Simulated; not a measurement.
# CsNdS2 (R-3m): how robust is the cRPA U?

Wanted: the sensitivity and cost of U and J for CsNdS2 (R-3m).

Method: constrained RPA on LDA, plane waves, PAW.

## 1. Set-up

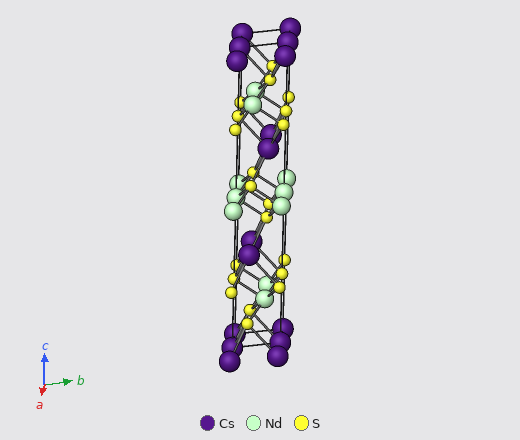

The cell as given, slightly off an axis (caesium purple, neodymium light green, sulfur yellow). 2×1×1 cells are drawn. This picture shows the conventional cell, with its axes. Bonds to atoms that aren't drawn are left out. Some periodic images of atoms are drawn too.

The cell and positions are those that the Materials Project relaxed with its own functionals (PBE, PBE+U or r2SCAN), kept fixed. The program's search for lower electronic states was switched off, so nothing shows that the state found is the lowest. Spin-orbit coupling is left out unless a step names it. The default PAW set here is soft_2. Its files were made with PBE.

## 2. Base: Nd f, bands v2 to c5, 4×4×4 mesh, medium accuracy

Constrained RPA screens the interaction with every transition except those inside the target bands, which a later many-body model would treat itself.

Input file input.yaml:

```yaml
crystal:
  lattice:
    - [-6.679785, -3.68724486, 3.68724486]
    - [-3.68724486, -6.679785, 3.68724486]
    - [-3.68724486, -3.68724486, 6.679785]
  atoms:
    - { symbol: Cs, position: [0.0, 0.0, 0.0] }
    - { symbol: Nd, position: [0.5, 0.5, 0.5] }
    - { symbol: S, position: [0.77102832, 0.77102832, 0.77102832] }
    - { symbol: S, position: [0.22897168, 0.22897168, 0.22897168] }
kpoints:
  mp_grid: { grid: [6, 6, 6] }
hamiltonian:
  xc: lda
scf:
  occupations: { method: gaussian, width: 0.08 }
  n_extra_bands: 21
  max_iter: 150
  lower_state_search: "off"
output:
  crpa:
    kmesh: [4, 4, 4]
    target_bands: [v2, c5]
    projections: [{ species: Nd, l: f, shell: 4 }]
  local_orbitals:
    kmesh: [8, 8, 8]
    orbitals: [{ species: Nd, l: f, shell: 4 }]
    window: { bands: [v2, c5] }
    seedname: lo
```

On the command line:

```
$ dft run input.yaml --threads 4 --pin off --max-ram 9216MiB --backend cpu --events-out ev --progress --plain --runs-dir out
```

Numbers of over 12 decimals in the logs are rounded to 6 here.

Output:

```text
Nd: projections on atomic orbitals take those of the free atom [Kr 4d10] 4f4 5s2 5p6 5d0 6s2, of charge +0.00 (hamiltonian.pseudopotentials.projection_atoms); the dataset's partial waves leave at most 1.1e-3 of an orbital's norm unspanned inside its sphere
scf.n_extra_bands = 21 over 18 filled bands (N_el = 35.0): the run solves 39 bands
Engine: dft, aarch64-unknown-linux-gnu
Pseudopotentials: kind: paw
Pseudopotential: Cs, paw, valence charge 9, recommended cutoff 420 eV (normal), Cs.paw
Pseudopotential: Nd, paw, valence charge 14, recommended cutoff 420 eV (normal), Nd.paw
Pseudopotential: S, paw, valence charge 6, recommended cutoff 420 eV (normal), S.paw
Functional definition: SPW92
  exchange = slater_x
  correlation = pw_c
Crystal: 4 atoms, lattice volume = 125.860 Å³
Basis set: ecut = 420 eV, 2439 PW (Γ)
Bands: 39, of which v1, the nominal top of the filled ones, is band 18 counted from 1 (17 counted from 0)
Symmetry: 12 space group operations
Space group: R-3m (ITA 166), of the structure as read, at distance tolerance 5.0e-5 Å
k-points: 32 of 216
Non-local potential: Cs, projectors of the file, l = 0: 3, l = 1: 2, l = 2: 2, l = 3: 2
Non-local potential: Nd, projectors of the file, l = 0: 3, l = 1: 2, l = 2: 2, l = 3: 3
Non-local potential: S, projectors of the file, l = 0: 2, l = 1: 2, l = 2: 2
PAW form: soft (Blöchl's): semilocal exchange-correlation on the pseudo side does not see the compensation charge
PAW frozen core: Cs, regenerated for the run's functional, and the local potential with it (the file was generated under x = pbe(κ = 0.804, μ = 0.219515), c = pbe(β = 0.066725))
PAW frozen core: Nd, regenerated for the run's functional, and the local potential with it (the file was generated under x = pbe(κ = 0.804, μ = 0.219515), c = pbe(β = 0.066725))
PAW frozen core: S, regenerated for the run's functional, and the local potential with it (the file was generated under x = pbe(κ = 0.804, μ = 0.219515), c = pbe(β = 0.066725))
PAW one-centre angular grid: Cs, 194 points (default); XC on 64 Gauss nodes
PAW one-centre angular grid: Nd, 590 points (default); XC on 64 Gauss nodes
PAW one-centre angular grid: S, 110 points (default); XC on 64 Gauss nodes
Initial density: superposition of atomic densities (neutral atoms: chi_scale 0, normalization atom), corrected by the library's trained network
Initial wavefunctions: pseudopotential atomic-orbital guess
Functional: x = slater, c = lda
SCF iter   1: F=—  HF=-14393.312430 eV  |F-HF|=—  |Δ(HF+E_count)|=         —  Δρ=1.04e-2  dr2=1.79e-1  ethr=1.77e-3  ⟨swp⟩=5.5  Hψ=5852  notcnv=0  defer=187
preconditioner: auto → LDOS  [metal: Δε(μ)=0.000 eV  Ē_g=12.148 eV  σ=0.080 eV  W_gap=0.00  n_scr=28 (ndim 8)  ℏωp=18.4 eV  f_vac=0.018  D(μ)=49.51/eV (n_scr^D=1268)  β→1.0]
[...]
SCF 1 converged in 14 iterations: F = -14393.285658 eV  dr2 = 3.75e-9
[...]
NSCF: frozen V_eff on 68 k-points
NSCF: frozen V_eff on 13 k-points
[...]
cRPA screening: q 1/64
cRPA screening: q 2/64
cRPA screening: q 8/64 (q-point 3)
cRPA screening: q 11/64 (q-point 6)
cRPA screening: q 17/64 (q-point 7)
cRPA screening: q 29/64 (q-point 8)
cRPA screening: q 35/64 (q-point 11)
cRPA screening: q 38/64 (q-point 22)
cRPA screening: q 40/64 (q-point 23)
cRPA screening: q 46/64 (q-point 24)
cRPA screening: q 52/64 (q-point 27)
cRPA screening: q 58/64 (q-point 28)
cRPA screening: q 64/64 (q-point 43)
SCF converged after 14 iterations
Free energy (F): -14393.285658 eV
Harris-Foulkes:  -14393.285658 eV  (|F-HF|=1.26e-9)
Internal energy: -14393.124693 eV  (E = F + TS)
E sigma→0 (E₀):  -14393.205175 eV
Entropy (-TS):   -0.160964 eV (-40.241 meV/atom)
Fermi energy:    7.309966 eV
--- Per-component energies (eV) ---
  E_band       = -107.420824
  E_kinetic    = 717.861766
  E_local      = -1663.527897  (includes V_loc(G=0)·N_el)
  E_nonlocal   = 140.089686
  E_hartree    = 652.327129
  E_xc         = -589.538683
  E_vxc        = -546.010127  (∫ρ·V_xc dr)
  E_paw        = -11655.205043  (= ΣΔE_a)
  E_vpaw       = -60.488399  (= ΣTr[D̂ρ^β])
  E_aug_tail   = 0.000002  (compensation charges beyond the density's cutoff)
  E_ewald      = -1996.420014
  E_core_change = 1.288361  (= ΣΔE_core)
  E_smearing   = -0.160964  (= −TS)
  E_closure    = -0.000000  (closes the sum)
  Σ components = -14393.285658   (vs F -14393.285658, Δ=0.00e0)
--- Band table (eV; the first three rows and the last of 32) ---
  k-point 0: bands = [... 14 lower, 5.5434, 5.5434, 7.2998, 7.3547, 7.3547, 7.4368, 7.7545, 7.7775, ... 17 higher]
  k-point 1: bands = [... 14 lower, 5.4171, 5.4218, 7.3083, 7.3498, 7.3522, 7.4164, 7.5241, 7.6475, ... 17 higher]
  k-point 2: bands = [... 14 lower, 5.2325, 5.3069, 7.3049, 7.3140, 7.3464, 7.3734, 7.3903, 7.5065, ... 17 higher]
  k-point 31: bands = [... 14 lower, 5.4721, 5.4721, 7.2827, 7.3529, 7.3529, 7.4368, 7.5921, 7.7420, ... 17 higher]
--- cRPA (band scheme, projected local orbitals): target bands 17..23 (1-based), 7 Wannier function(s), 4×4×4 mesh, 46 bands' worth read of 51 solved, ecut_chi 136.0 eV, v(q+G=0) probe_charge, pair densities all_electron ---
  χ-basis size per q: N_G = 423..460
  window electrons = 3.0000, filled by tetrahedron_uncorrected; constrained ε̄⁻¹(q = 0, 0) head = 0.196666; min gauge Gram eig = 0.7764
  Kanamori averages over each shell's own Wannier functions (sites counted from 0, functions from 1):
    Site 1, 4F, 7 of 7 f orbitals (Wannier functions 1, 2, 3, 4, 5, 6, 7; wannier90's mr 1, 2, 3, 4, 5, 6, 7):
      screened: U = 4.3023 eV, U' = 3.2443 eV, J = 0.5108 eV
      screened f-shell averages: U_bar = F0 = 3.3955 eV, J_bar = 0.6619 eV
      screened, to within: U = 7.3e-3 eV, U' = 7.3e-3 eV, J = 8.2e-4 eV
      screened f-shell averages, to within: U_bar = 5.8e-3 eV, J_bar = 1.1e-3 eV
      bare: V = 24.6690 eV, V' = 23.2455 eV, J = 0.6616 eV
      bare f-shell averages: V_bar = F0 = 23.4488 eV, J_bar = 0.8650 eV
  Hermiticity witness max|P − P†| over intra, direct and exchange elements: 2.13e-14 eV (screened), 7.11e-15 eV (bare)
  Reality witness max|Im| over intra, direct and exchange elements: 2.57e-13 eV (screened), 2.51e-17 eV (bare)
```

It took 14 min on 4 threads of Arm Neoverse V1, shared host; peak memory 1.5 GiB; 54 min of CPU time.

Numbers from this step:

```yaml
u: 4.302 eV
u_prime_inter_orbital: 3.244 eV
j: 0.5108 eV
bare_v: 24.67 eV
bare_j: 0.6616 eV
stated_bound_on_u: 0.007211 eV
u_over_bare_v: 0.1744
electrons_in_the_window: 3.000
head_of_the_constrained_inverse_dielectric_matrix: 0.1967
least_eigenvalue_of_the_projection_s_overlap: 0.7764
target_functions: 7
bands_in_the_sums: 46
r_m_s_miss_of_the_model_bands: 0.001428 eV
width_of_the_target_bands: 0.4948 eV
weight_of_the_projected_orbitals_in_the_window: 0.9432
```

On the Nd f shell, screening brings the on-site interaction from 24.7 eV down to U = 4.30 eV.

## 3. Changed: 2×2×2 mesh

Changes to input.yaml since step 2:

```diff
@@ -21,9 +21,4 @@
   crpa:
-    kmesh: [4, 4, 4]
+    kmesh: [2, 2, 2]
     target_bands: [v2, c5]
     projections: [{ species: Nd, l: f, shell: 4 }]
-  local_orbitals:
-    kmesh: [8, 8, 8]
-    orbitals: [{ species: Nd, l: f, shell: 4 }]
-    window: { bands: [v2, c5] }
-    seedname: lo
```

Output:

```text
[...]
Crystal: 4 atoms, lattice volume = 125.860 Å³
Basis set: ecut = 420 eV, 2439 PW (Γ)
Bands: 39, of which v1, the nominal top of the filled ones, is band 18 counted from 1 (17 counted from 0)
[... 1 set-up line as in the run before ...]
[...]
k-points: 32 of 216
[...]
SCF iter   1: F=—  HF=-14393.312430 eV  |F-HF|=—  |Δ(HF+E_count)|=         —  Δρ=1.04e-2  dr2=1.79e-1  ethr=1.77e-3  ⟨swp⟩=5.5  Hψ=5852  notcnv=0  defer=187
[...]
SCF iter  14: F=-14393.285658 eV  HF=-14393.285658 eV  |F-HF|=1.26e-9  |Δ(HF+E_count)|=   2.74e-8  Δρ=1.70e-6  dr2=3.75e-9  ethr=2.86e-10  ⟨swp⟩=10.0  Hψ=5586  notcnv=0
SCF 1 converged in 14 iterations: F = -14393.285658 eV  dr2 = 3.75e-9
[...]
NSCF: frozen V_eff on 4 k-points
[...]
cRPA screening: q 1/8
cRPA screening: q 2/8
cRPA screening: q 5/8 (q-point 4)
cRPA screening: q 8/8
SCF converged after 14 iterations
Free energy (F): -14393.285658 eV
[...]
Internal energy: -14393.124693 eV  (E = F + TS)
E sigma→0 (E₀):  -14393.205175 eV
Entropy (-TS):   -0.160964 eV (-40.241 meV/atom)
Fermi energy:    7.309966 eV
[...]
--- Band table (eV; the first three rows and the last of 32) ---
  k-point 0: bands = [... 14 lower, 5.5434, 5.5434, 7.2998, 7.3547, 7.3547, 7.4368, 7.7545, 7.7775, ... 17 higher]
  k-point 1: bands = [... 14 lower, 5.4171, 5.4218, 7.3083, 7.3498, 7.3522, 7.4164, 7.5241, 7.6475, ... 17 higher]
  k-point 2: bands = [... 14 lower, 5.2325, 5.3069, 7.3049, 7.3140, 7.3464, 7.3734, 7.3903, 7.5065, ... 17 higher]
  k-point 31: bands = [... 14 lower, 5.4721, 5.4721, 7.2827, 7.3529, 7.3529, 7.4368, 7.5921, 7.7420, ... 17 higher]
[...]
χ-basis size per q: N_G = 423..448
[...]
screened: U = 4.3624 eV, U' = 3.3051 eV, J = 0.5087 eV
      screened f-shell averages: U_bar = F0 = 3.4562 eV, J_bar = 0.6597 eV
      screened, to within: U = 6.4e-3 eV, U' = 6.4e-3 eV, J = 8.1e-4 eV
      screened f-shell averages, to within: U_bar = 5.0e-3 eV, J_bar = 1.1e-3 eV
      bare: V = 24.7906 eV, V' = 23.3611 eV, J = 0.6640 eV
      bare f-shell averages: V_bar = F0 = 23.5653 eV, J_bar = 0.8682 eV
[...]
```

Elapsed: 56 s, on 4 threads; peak memory 1.3 GiB.

Numbers from this step:

| Quantity | Value |
| --- | --- |
| U | 4.362 eV |
| U prime (inter-orbital) | 3.305 eV |
| J | 0.5087 eV |
| bare V | 24.79 eV |
| bare J | 0.6640 eV |
| stated bound on U | 0.006339 eV |
| U over bare V | 0.1760 |
| electrons in the window | 3.000 |
| head of the constrained inverse dielectric matrix | 0.1837 |
| least eigenvalue of the projection's overlap | 0.7764 |
| target functions | 7 |
| bands in the sums | 46 |
| width of the target bands | 0.4948 eV |
| weight of the projected orbitals in the window | 0.9432 |

On the Nd f shell, screening brings the on-site interaction from 24.8 eV down to U = 4.36 eV.

## 4. Changed: accuracy low

Changes to input.yaml since step 3:

```diff
@@ -21,4 +21,5 @@
   crpa:
-    kmesh: [2, 2, 2]
+    kmesh: [4, 4, 4]
     target_bands: [v2, c5]
     projections: [{ species: Nd, l: f, shell: 4 }]
+    accuracy: low
```

Output:

```text
[...]
Crystal: 4 atoms, lattice volume = 125.860 Å³
Basis set: ecut = 420 eV, 2439 PW (Γ)
Bands: 39, of which v1, the nominal top of the filled ones, is band 18 counted from 1 (17 counted from 0)
[... 1 set-up line as in the run before ...]
[...]
k-points: 32 of 216
[...]
χ-basis size per q: N_G = 423..460
[...]
screened: U = 4.2929 eV, U' = 3.2358 eV, J = 0.5103 eV
      screened f-shell averages: U_bar = F0 = 3.3868 eV, J_bar = 0.6613 eV
      screened, to within: U = 5.9e-2 eV, U' = 5.9e-2 eV, J = 7.2e-3 eV
      screened f-shell averages, to within: U_bar = 4.6e-2 eV, J_bar = 9.3e-3 eV
      bare: V = 24.6690 eV, V' = 23.2455 eV, J = 0.6616 eV
      bare f-shell averages: V_bar = F0 = 23.4488 eV, J_bar = 0.8650 eV
[...]
[key lines of the parts left out:]
SCF converged after 14 iterations
Free energy (F): -14393.285658 eV
Fermi energy:    7.309966 eV
```

Elapsed: 9.4 min, on 4 threads; peak memory 1.4 GiB.

This step gave:

* U: 4.293 eV
* U prime (inter-orbital): 3.236 eV
* J: 0.5103 eV
* bare V: 24.67 eV
* bare J: 0.6616 eV
* stated bound on U: 0.05840 eV
* U over bare V: 0.1740
* electrons in the window: 3.000
* head of the constrained inverse dielectric matrix: 0.1964
* least eigenvalue of the projection's overlap: 0.7764
* target functions: 7
* bands in the sums: 46
* width of the target bands: 0.4948 eV
* weight of the projected orbitals in the window: 0.9432

On the Nd f shell, screening brings the on-site interaction from 24.7 eV down to U = 4.29 eV.

## 5. Changed: sums over states on smooth products

Changes to input.yaml since step 4:

```diff
@@ -24,2 +24,5 @@
     projections: [{ species: Nd, l: f, shell: 4 }]
-    accuracy: low
+    accuracy: sum_over_states
+    pair_densities: pseudo
+    n_empty_bands: 36
+    ecut_chi: 136
```

Output:

```text
[...]
Crystal: 4 atoms, lattice volume = 125.860 Å³
Basis set: ecut = 420 eV, 2439 PW (Γ)
Bands: 39, of which v1, the nominal top of the filled ones, is band 18 counted from 1 (17 counted from 0)
[... 1 set-up line as in the run before ...]
[...]
k-points: 32 of 216
[...]
χ-basis size per q: N_G = 423..460
[...]
U and J over all bands: no bound (output.crpa.accuracy: sum_over_states); those below are of the sums over the bands read on the sphere of ecut_chi alone
[...]
screened: U = 5.2128 eV, U' = 3.8889 eV, J = 0.6248 eV
      screened f-shell averages: U_bar = F0 = 4.0780 eV, J_bar = 0.8140 eV
      bare: V = 24.6690 eV, V' = 23.2455 eV, J = 0.6616 eV
      bare f-shell averages: V_bar = F0 = 23.4488 eV, J_bar = 0.8650 eV
[...]
[key lines of the parts left out:]
SCF converged after 14 iterations
Free energy (F): -14393.285658 eV
Fermi energy:    7.309966 eV
```

Wall time 38 s (4 threads); peak memory 0.71 GiB; 2.4 min of CPU time.

This variant gives U = 5.21 eV against 4.30 eV. It is a finite sum over empty states with no bound on its error and stays out of the table below.

## 6. Changed: a window that cuts the target bands

Changes to input.yaml since step 5:

```diff
@@ -22,7 +22,3 @@
     kmesh: [4, 4, 4]
-    target_bands: [v2, c5]
+    target_bands: [v1, c6]
     projections: [{ species: Nd, l: f, shell: 4 }]
-    accuracy: sum_over_states
-    pair_densities: pseudo
-    n_empty_bands: 36
-    ecut_chi: 136
```

Output:

```text
Nd: projections on atomic orbitals take those of the free atom [Kr 4d10] 4f4 5s2 5p6 5d0 6s2, of charge +0.00 (hamiltonian.pseudopotentials.projection_atoms); the dataset's partial waves leave at most 1.1e-3 of an orbital's norm unspanned inside its sphere
scf.n_extra_bands = 21 over 18 filled bands (N_el = 35.0): the run solves 39 bands
[... 2 set-up lines as in the run before ...]
[...]
k-point 2: bands = [... 14 lower, 5.2325, 5.3069, 7.3049, 7.3140, 7.3464, 7.3734, 7.3903, 7.5065, ... 17 higher]
  k-point 31: bands = [... 14 lower, 5.4721, 5.4721, 7.2827, 7.3529, 7.3529, 7.4368, 7.5921, 7.7420, ... 17 higher]
Error: cRPA refused: cRPA: at k-index 0 (counted from 0) a combination of the orbitals of output.crpa.projections has almost no weight in output.crpa.target_bands (least eigenvalue of their Gram matrix 1.22e-16, under 1e-3); select orbitals that those bands are made of
[key lines of the parts left out:]
SCF converged after 14 iterations
Free energy (F): -14393.285658 eV
Fermi energy:    7.309966 eV
```

The job ended after 5.3 s (4 threads; peak memory 0.64 GiB).

The self-consistent loop converged; the step after it was not made. The program's words: cRPA refused: cRPA: at k-index 0 (counted from 0) a combination of the orbitals of output.crpa.projections has almost no weight in output.crpa.target_bands (least eigenvalue of their Gram matrix 1.22e-16, under 1e-3); select orbitals that those bands are made of

The fault put into this input: a window that cuts the target bands.

## 7. Side by side

Times are wall times on 4 threads of Arm Neoverse V1, shared host, good to a factor of about two.

```csv
run,bare V (eV),U (eV),J (eV),bound on U (eV),width (eV),time
target window,24.67,4.302,0.511,0.0072,0.49,14 min
2×2×2 mesh,24.79,4.362,0.509,0.0063,0.49,56 s
accuracy low,24.67,4.293,0.510,0.0584,0.49,9.4 min
```

## 8. Outcome

| Item | Value |
| --- | --- |
| target window | U 4.30 eV, J 0.51 eV |
| 2×2×2 mesh | U 4.36 eV, J 0.51 eV |
| accuracy low | U 4.29 eV, J 0.51 eV |

**Reading.** 2×2×2 mesh moves U by +0.06 eV at 0.067 times the time. Accuracy low moves U by −0.01 eV (within the solver's bounds, for the mean over orbitals). The printed bound covers the solver alone, not the mesh, and no denser mesh than the base was run. The parent state is non-magnetic and the interaction static (zero frequency); U depends on the window and the orbitals, so it belongs to this model alone.

[Paths, hosts, dates, memory and timing lines, banners, echoed tables and standing remarks are left out of the program output.]

[Logs are printed without paths, hosts, clocks, repeated set-up lines and the standing remarks that a program may print on its own settings, such as how far it seeks lower states.]

[Runs of the session that timed out or met a known fault of the program may be left out.]

[Hosts, paths, dates, database ids (printed as entryN), source tags and the programs' standing remarks are cut or masked in the printed files.]
